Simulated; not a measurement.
# V_Ga in Al3GaN4 (Pm), charge −1, part 2 of 2

Aim: the structure, spin and electronic states of V_Ga in Al3GaN4 (Pm) with charge −1. The model is a cell of 96 host atoms with 1 Ga taken out.

Plane-wave PAW DFT, PBEsol and r2SCAN; relaxation and single points of a defect supercell at fixed charge in a uniform background.

So far: Starting point; Geometry, PBEsol.

### 3. Single point

Level of this step: plane-wave PAW DFT, PBEsol; single point of a charged defect supercell on the structure relaxed with PBEsol.

Defect states can disperse in a cell of this size, so the energy is taken again at a 2×2×2 shifted mesh, on the relaxed structure. This run also reports how far each state near the gap is spread, and the spin density at the nuclei.

The sampling is now a 2×2×2 shifted mesh.

File qm1_M2.point/input.yaml:

```yaml
crystal:
  checkpoint: "../qm1_M2.relax.run"
  host: checkpoint
total_charge: -1
basis:
  ecutwfc: 420
  xc_grid: 2
hamiltonian:
  xc: pbesol
kpoints:
  mp_grid: { grid: [2, 2, 2], shift: [0.5, 0.5, 0.5] }
magnetization:
  spin_polarized: true
  initial_magnetization: 2
  spin_locking: { lock_magnetization: hard }
scf:
  occupations: { method: fermi_dirac, width: 0.01 }
  max_iter: 100
output:
  forces: true
  eigenvalues: true
  charged_corrections:
    epsilon: [4.99, 4.79, 4.8]
    static_epsilon: [9.98, 8.63, 8.67]
    defect_position: [0.74971, 0.666667, 0.333101]
  eigenstates: { localisation: true }
  populations: true
  efg: {}
  band_densities: [{ bands: [v1, v1] }, { bands: [c1, c1] }]
  write_density: true
  write_potential: true
  volumetric_format: npy
checkpoint:
  read: "../qm1_M2.relax.run"
  write: "../qm1_M2.point.run"
  compress: false
  write_wavefunctions: false
  write_every: 100000
```

Command:

```sh
dft run input.yaml --threads 4 --pin off --max-ram 14131MiB --backend cpu --events-out ev --progress --plain --runs-dir out
```

Numbers of over 12 decimals in the logs are rounded to 6 here.

Output:

```text
[...]
crystal.checkpoint: the structure is that of <dir>, a `relax` run, at its step 5: its result, under pbesol at a charge of -1 e; 95 atoms read, 0 with a starting moment; crystal.structure_sha256 for this input is
[...]
Crystal: 95 atoms, lattice volume = 1026.364 Å³
Basis set: ecut = 420 eV, 20007 PW (Γ), exchange–correlation on 144×128×150 points (8 copies of the dense FFT grid, shifted against one another)
Bands: 342, of which v1, the nominal top of the filled ones, is band 246 counted from 1 (245 counted from 0)
Symmetry: 1 space group operations
[...]
k-points: 4 of 8 (time reversal used)
[...]
Stability of the state it starts from, as read at its close in the collinear treatment: not read negative (Ritz values of 1 − χ₀K, real part plus size of imaginary part, from 1.0 to 1.2, by its mixing steps under no symmetry); [...]
Starting moments: Σ|m| = 2 μB on 95 of 95 sites; this step starts from the density that it was given
[...]
iter 1 solved again at ethr=1.64e-6 eV; its pass at ethr=3.10e-3 eV (dr2=8.09e-3 eV) is discarded
[...]
SCF iter  10: F=-78329.214809 eV  HF=-78329.214809 eV  |F-HF|=3.06e-9  |Δ(HF+E_count)|=   6.71e-9  Δρ=4.45e-7 (↑3.30e-7 ↓4.45e-7)  dr2=5.44e-9  dr2_m=4.02e-10  M=2.000 μB ∫|m|=2.167 μB  ethr=2.56e-12  ⟨swp⟩=7.0  Hψ=12327  notcnv=0
SCF 1 converged in 10 iterations: F = -78329.214809 eV  dr2 = 5.44e-9
[...]
SCF converged after 10 iterations
[...]
Magnetization: 2.0000 μB (247.0000 up, 245.0000 down)
Absolute magnetization: 2.1714 μB (∫|ρ↑−ρ↓|, with the PAW one-centre terms)
[...]
Per-site moments (μB) at R_I (Å): [(1.8615010578885272e-5, 0.776256), (-0.000195884, 0.781484), (6.436242817152314e-5, 0.780912), [... 92 left out ...]
Free energy (F): -78329.214809 eV
[...]
Internal energy: -78329.213922 eV  (E = F + TS)
E sigma→0 (E₀):  -78329.214365 eV
Entropy (-TS):   -0.000887 eV (-0.009 meV/atom)
Fermi energy:    8.208475 (↑ 9.713519, ↓ 8.208475) eV
[...]
--- Forces (eV/Å), atoms counted from 1 ---
  atom   1  Al     0.00289108     0.00595951     0.00113325
  atom   2  Al    -0.00055715     0.00056271     0.00308523
  [... 31 atoms left out ...]
  atom  34  Al     0.03555235    -0.00221739    -0.00611252
  atom  35  Al    -0.00772912    -0.00228300    -0.00230312
  [... 16 atoms left out ...]
  atom  52  Ga    -0.00794583     0.02286734    -0.00295956
  [... 13 atoms left out ...]
  atom  66  Al    -0.00261670     0.01550619    -0.01143002
  [... 4 atoms left out ...]
  atom  71  N     -0.00503627     0.01680753    -0.00243831
  [... 10 atoms left out ...]
  atom  82  Al    -0.00766344    -0.01423644    -0.00283312
  atom  83  Al    -0.00757845    -0.00598530     0.00757177
  atom  84  N      0.00130463    -0.01681863     0.01284312
  [... 1 atom left out ...]
  atom  86  N      0.01580855     0.01678480    -0.01056531
  atom  87  N     -0.00167556     0.04184526     0.00110993
  [... 8 atoms left out ...]
  max |Σ_I F_I| component: 8.00e-5 eV/Å
--- PAW observables at the nuclei: V_zz in 10²¹ V/m², potentials from the cell's mean, atoms counted from 1 ---
  [... 66 lines on atoms farther from the defect left out ...]
  atom  34  Al V_zz =    -1.285300   η = 0.3043   by run symmetry: allowed
            electrostatic potential = -1231.765517 V   contact ρ = 10040.179223 e/Å³   contact ρ_s (e/Å³): all electrons -0.068064, valence -0.067555
  atom  35  Al V_zz =    -1.305846   η = 0.3484   by run symmetry: allowed
[...]
atom  52  Ga V_zz =    -4.942874   η = 0.2594   by run symmetry: allowed
[...]
atom  66  Al V_zz =    -1.345771   η = 0.9786   by run symmetry: allowed
[...]
atom  71  N  V_zz =    +3.596863   η = 0.7093   by run symmetry: allowed
[...]
atom  82  Al V_zz =    -1.358983   η = 0.9821   by run symmetry: allowed
[...]
atom  83  Al V_zz =    -1.463200   η = 0.8636   by run symmetry: allowed
[...]
atom  84  N  V_zz =    +4.517151   η = 0.0058   by run symmetry: allowed
[...]
atom  86  N  V_zz =    +3.425284   η = 0.7355   by run symmetry: allowed
[...]
atom  87  N  V_zz =    +3.982276   η = 0.1054   by run symmetry: allowed
[...]
F Makov-Payne    = n/a  (the rows are of the electrons' constant alone; dft place-levels tells what screens the charge)
[...]
--- Band table (eV; the first three rows and the last of 8) ---
[...]
[... further k-points left out ...]
--- Löwdin populations: 95 sites ---
  site symbol       q [e]    m [muB]
     0     Al      1.9205     0.0000
     1     Al      1.9191    -0.0029
  [... 31 atoms left out ...]
    33     Al      1.9240    -0.0053
    34     Al      1.9305    -0.0050
  [... 16 atoms left out ...]
    51     Ga     12.2863    -0.0124
  [... 13 atoms left out ...]
    65     Al      1.9167    -0.0086
  [... 4 atoms left out ...]
    70      N      5.7976     0.4274
  [... 10 atoms left out ...]
    81     Al      1.9165    -0.0086
    82     Al      1.9274    -0.0122
    83      N      5.8547     0.4707
  [... 1 atom left out ...]
    85      N      5.8043     0.4096
    86      N      5.8806     0.4137
  [... 8 atoms left out ...]
  spilling = 0.005731 (of n_electrons = 492.000000)
--- Band densities, each state counted as filled ---
  window                                       electrons  max residual (eV)  cut levels
  bands: [v1, v1]                    1.000000 + 1.000000             1.0e-6           0
  bands: [c1, c1]                    1.000000 + 1.000000             7.6e-5           0
```

It took 5.9 min on 4 threads of Arm Neoverse V2, shared host; peak memory 6.6 GiB.

Under PBEsol at a 2×2×2 shifted mesh the largest force component on this structure is 0.04 eV/Å.

States next to the filling edge at the first k-point, on the run's own zero (eigenstates.tsv). The participation number counts the atoms that a state is spread over, of 95; bands count from 0.

```
spin  band  energy (eV)  occupation  participation  largest share on  share
down   239        7.027        1.00           50.8               N63   0.05
down   240        7.072        1.00           52.1               N23   0.05
down   241        7.206        1.00           54.8               N79   0.03
down   242        7.223        1.00           53.9               N86   0.05
down   243        7.423        1.00           12.8               N84   0.15
down   244        8.159        0.99            7.4               N86   0.24
down   245        8.257        0.01            4.4               N84   0.35
down   246        8.454        0.00            4.7               N71   0.34
down   247       11.740        0.00           81.7               N31   0.02
down   248       12.199        0.00           83.1              Al58   0.02
down   249       12.479        0.00           79.7              Ga76   0.02
  up   241        7.047        1.00           45.9               N71   0.05
  up   242        7.155        1.00           45.9                N7   0.04
  up   243        7.171        1.00           54.7               N87   0.04
  up   244        7.455        1.00            8.9               N84   0.25
  up   245        7.527        1.00            6.3               N87   0.37
  up   246        7.701        1.00            5.6               N71   0.31
  up   247       11.721        0.00           82.2               N31   0.02
  up   248       12.187        0.00           83.5              Al58   0.02
  up   249       12.468        0.00           79.9              Ga76   0.02
  up   250       12.598        0.00           89.5              Al27   0.02
  up   251       12.715        0.00           77.8              Ga44   0.04
```

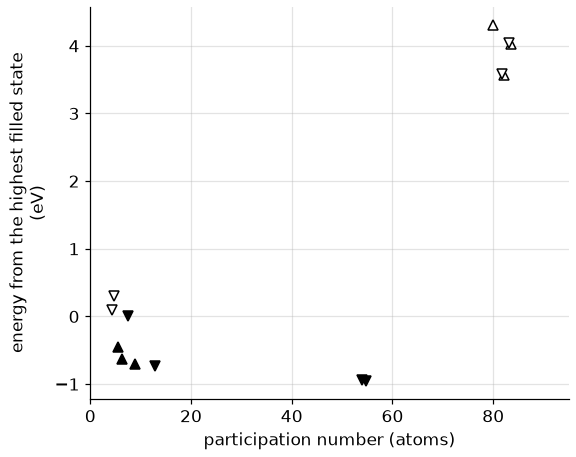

States next to the filling edge at the first k-point: energy against spread. Filled marks are occupied, open marks empty; triangles up and down are the spins.

Under PBEsol at the first k-point of a 2×2×2 shifted mesh, the highest filled state is spin down, spread over 7 of 95 atoms, and the lowest empty one, 0.10 eV above it, is spin down, spread over 4 of 95 atoms.

Valence electrons by atom (Löwdin), nearest atoms first, with the excess over far atoms of the same element, which can also hold differences between inequivalent host sites (the log counts sites from 0):

```
atom  distance from the centre (Å)  electrons  excess
 N86                          2.08      5.804  -0.133
 N71                          2.10      5.798  -0.139
 N87                          2.11      5.881  -0.056
 N84                          2.11      5.855  -0.082
Al82                          3.07      1.916  -0.005
Al66                          3.07      1.917  -0.005
Al83                          3.08      1.927   0.006
Al35                          3.08      1.931   0.009
```

The largest moments in the atoms' spheres: N84 0.31, N71 0.28, N87 0.27, N86 0.27, N55 0.08, N39 0.02 μB.

Isotropic hyperfine couplings from the contact spin densities (Fermi contact term with core polarisation, no dipolar part), the largest:

```
atom  isotope  distance from the centre (Å)  contact spin density (e/Å³)  A (MHz)
Ga68     69Ga                          3.10                       -0.444    -35.4
Ga52     69Ga                          3.09                       -0.430    -34.3
Al82     27Al                          3.07                      -0.0941     -8.1
Al66     27Al                          3.07                      -0.0939     -8.1
Al83     27Al                          3.08                      -0.0938     -8.1
 N84      14N                          2.11                        0.318      7.6
Al65     27Al                          3.12                      -0.0845     -7.3
Al81     27Al                          3.11                      -0.0841     -7.3
Al73     27Al                          3.13                      -0.0808     -7.0
 N87      14N                          2.11                        0.278      6.7
```

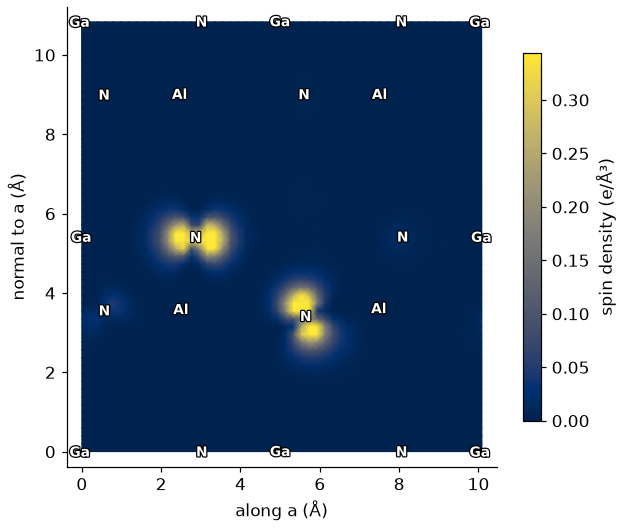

Spin density in the ac plane at fractional y = 0.667, through the centre, with atoms of Al and Ga and N within 0.45 Å of it.

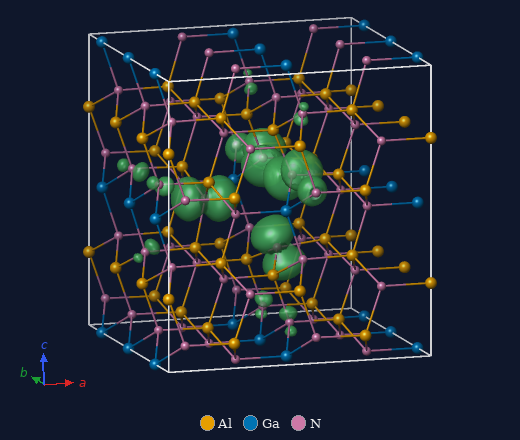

Surface of spin density = 0.023 e/Å³, which holds about 70 % of the integral of its size.

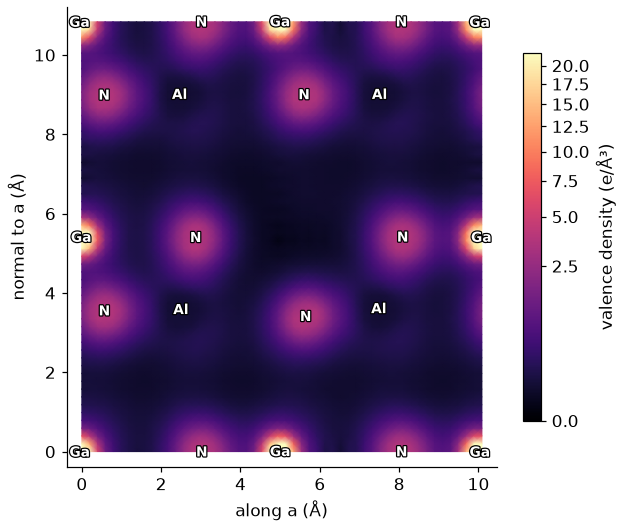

Valence density in the ac plane at fractional y = 0.667, through the centre, with atoms of Al and Ga and N within 0.45 Å of it. It is the smooth field of the valence electrons, not physical close to the nuclei. The colour scale is stretched toward low values.

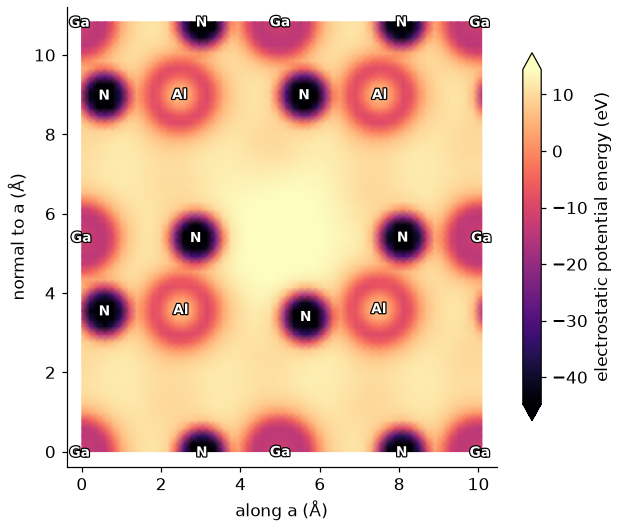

Electrostatic potential energy in the ac plane at fractional y = 0.667, through the centre, with atoms of Al and Ga and N within 0.45 Å of it. With pseudopotentials it is smooth inside the atoms' cores, unlike the true potential.

### 4. Levels and charges at this geometry, r2SCAN

r2SCAN on the same structure is run to see how far the result rests on the functional, though not on the errors that semilocal functionals share; the sampling changes too, to one point at (¼, ¼, ¼), so differences hold both changes. This run also reports how far each state near the gap is spread, and the spin density at the nuclei.

The sampling is now one point at (¼, ¼, ¼).

qm1_M2.r2scan/input.yaml, as its differences from qm1_M2.point/input.yaml of step 3:

```diff
@@ -5,8 +5,8 @@
 basis:
-  ecutwfc: 420
+  ecutwfc: 500
   xc_grid: 2
 hamiltonian:
-  xc: pbesol
+  xc: r2scan
 kpoints:
-  mp_grid: { grid: [2, 2, 2], shift: [0.5, 0.5, 0.5] }
+  mp_grid: { grid: [1, 1, 1], shift: [0.25, 0.25, 0.25] }
 magnetization:
@@ -33,4 +33,3 @@
 checkpoint:
-  read: "../qm1_M2.relax.run"
-  write: "../qm1_M2.point.run"
+  write: "../qm1_M2.r2scan.run"
   compress: false
```

Output:

```text
[...]
Warning: This run holds its total moment fixed (magnetization.spin_locking.lock_magnetization: hard) and mixes its density by anderson or broyden (scf.mixing.algorithm, typed or taken by auto). [...]
[...]
Crystal: 95 atoms, lattice volume = 1026.364 Å³
Basis set: ecut = 500 eV, 25977 PW (Γ), exchange–correlation on 150×144×160 points (8 copies of the dense FFT grid, shifted against one another)
Bands: 342, of which v1, the nominal top of the filled ones, is band 246 counted from 1 (245 counted from 0)
Symmetry: 1 space group operations
[...]
k-points: 1
[...]
Starting moments: Σ|m| = 2 μB on 4 of 95 sites
[...]
--- Band table (eV) ---
[...]
--- Löwdin populations: 95 sites ---
  site symbol       q [e]    m [muB]
     0     Al      1.8471    -0.0000
     1     Al      1.8452    -0.0035
  [... 31 atoms left out ...]
    33     Al      1.8502    -0.0087
    34     Al      1.8551    -0.0083
  [... 16 atoms left out ...]
    51     Ga     12.2077    -0.0184
  [... 13 atoms left out ...]
    65     Al      1.8412    -0.0134
  [... 4 atoms left out ...]
    70      N      5.8508     0.4702
  [... 10 atoms left out ...]
    81     Al      1.8411    -0.0144
    82     Al      1.8522    -0.0192
    83      N      5.8922     0.5458
  [... 1 atom left out ...]
    85      N      5.8732     0.4128
    86      N      5.9435     0.4296
  [... 8 atoms left out ...]
  spilling = 0.006205 (of n_electrons = 492.000000)
--- Band densities, each state counted as filled ---
  window                                       electrons  max residual (eV)  cut levels
  bands: [v1, v1]                    1.000000 + 1.000000             4.4e-6           0
  bands: [c1, c1]                    1.000000 + 1.000000             2.4e-4           0
[key lines of the parts left out:]
SCF converged after 21 iterations
Magnetization: 2.0000 μB (247.0000 up, 245.0000 down)
Free energy (F): -79735.498406 eV
Fermi energy:    8.426292 (↑ 9.828146, ↓ 8.426292) eV
```

It took 3.4 min on 4 threads; peak memory 4.6 GiB; 13 min of CPU time.

Under r2SCAN at one point at (¼, ¼, ¼) the largest force component on this structure is 0.13 eV/Å, so it isn't at rest in these settings.

Under r2SCAN at one point at (¼, ¼, ¼), the highest filled state is spin down, spread over 7 of 95 atoms, and the lowest empty one, 0.14 eV above it, is spin down, spread over 4 of 95 atoms.

The largest moments in the atoms' spheres: N84 0.37, N71 0.32, N87 0.29, N86 0.28, N55 0.08, N39 0.02 μB.

Isotropic hyperfine couplings from the contact spin densities (Fermi contact term with core polarisation, no dipolar part), the largest:

```
atom  isotope  distance from the centre (Å)  contact spin density (e/Å³)  A (MHz)
Ga68     69Ga                          3.10                       -0.612    -48.8
Ga52     69Ga                          3.09                       -0.594    -47.4
 N84      14N                          2.11                        0.664     15.9
 N71      14N                          2.10                        0.521     12.5
 N87      14N                          2.11                        0.516     12.4
```

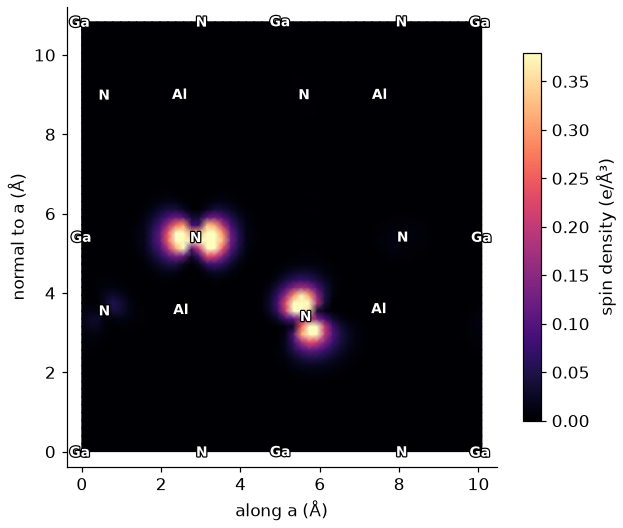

Spin density in the ac plane at fractional y = 0.667, through the centre, with atoms of Al and Ga and N within 0.45 Å of it.

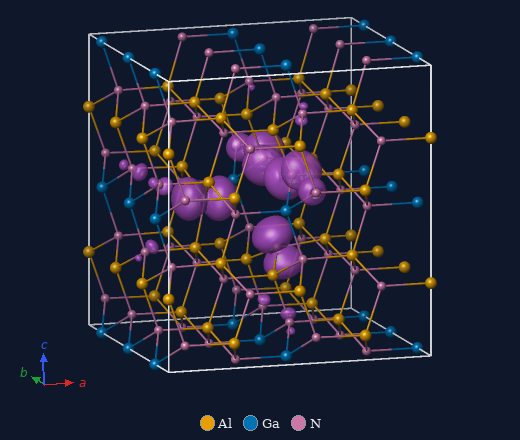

Surface of spin density = 0.028 e/Å³, which holds about 70 % of the integral of its size.

From the caveats of place-levels on the PBEsol run of this state at a 2×2×2 shifted mesh, each cut to its opening words:

- charge −1 (2 μB): it parts from the run at its places by a charge that spreads by about 1.9 Å along one vector (1.6 Å or more is wide), by its potential at epsilon [4.99, 4.79, [...]

### 5. What came out

```
charge                                                                     : −1
total moment                                                               : 2.00 μB, locked in the input
energy gained in the first finished relaxation of this state as set up     : 3.06 eV, from the randomly displaced start
largest displacement from the ideal sites (PBEsol)                         : 0.16 Å
atoms nearest to the centre (PBEsol)                                       : N 2.08, N 2.10, N 2.11, N 2.11, Al 3.07, Al 3.07, Al 3.08, Al 3.08, Ga 3.09, Al 3.09, Al 3.10, Ga 3.10, N 3.11, Al 3.11 Å
correction by place-levels, image charge and alignment (PBEsol)            : 0.48 eV
highest filled state at the first k-point (PBEsol, 2×2×2 shifted mesh)     : spin down, spread over 7 of 95 atoms
lowest empty state at the first k-point (PBEsol, 2×2×2 shifted mesh)       : 0.10 eV above it, spin down, spread over 4 of 95 atoms
largest moment in an atom's sphere (PBEsol, 2×2×2 shifted mesh)            : 0.31 μB on N84; 1 other comes within a tenth of that
largest contact hyperfine coupling (PBEsol, 2×2×2 shifted mesh)            : -35 MHz (69Ga, Ga68)
highest filled state at the first k-point (r2SCAN, one point at (¼, ¼, ¼)) : spin down, spread over 7 of 95 atoms
lowest empty state at the first k-point (r2SCAN, one point at (¼, ¼, ¼))   : 0.14 eV above it, spin down, spread over 4 of 95 atoms
largest moment in an atom's sphere (r2SCAN, one point at (¼, ¼, ¼))        : 0.37 μB on N84
largest contact hyperfine coupling (r2SCAN, one point at (¼, ¼, ¼))        : -49 MHz (69Ga, Ga68)
```

At charge −1 the cell relaxes by 3.06 eV from its start (a figure that depends in part on that start) in its first finished relaxation; after the last one (PBEsol) atoms stand up to 0.16 Å from the ideal sites; at the first k-point (PBEsol, 2×2×2 shifted mesh) the highest filled state is spread over 7 of 95 atoms and the lowest empty one lies 0.10 eV above it. place-levels (PBEsol) holds charge −1 at 2 μB (lowest) and 0 μB (0.32 eV over the lowest), and puts (0/−1) at 0.92 eV and (−1/−2) at 1.56 eV above the valence top, with a gap of 3.48 eV. The energy fell by 3.063 eV from the randomly displaced start; against the sites as typed, N87 ends farthest off, by 0.16 Å, once the mean shift is taken out. Against a neutral run at the same places, place-levels reads the difference in charge as wide (1.95 Å where it is widest against the cell, wide from 1.63 Å); the carrier so read can be that of either run. What this leaves open (PBEsol results): PBEsol makes the gap too small and tends to spread out bound carriers.

[Logs are printed without paths, hosts, clocks, repeated set-up lines and the standing remarks that a program may print on its own settings, such as how far it seeks lower states.]

[Hosts, paths, dates, database ids (printed as entryN), source tags and the programs' standing remarks are cut or masked in the printed files.]

[A defect's name tells the site on which it was built; relaxed atoms can leave that site.]

[For some hosts the program warned that the k-mesh of the response run may be too coarse for force constants and the static dielectric constant; such warnings are not shown here.]
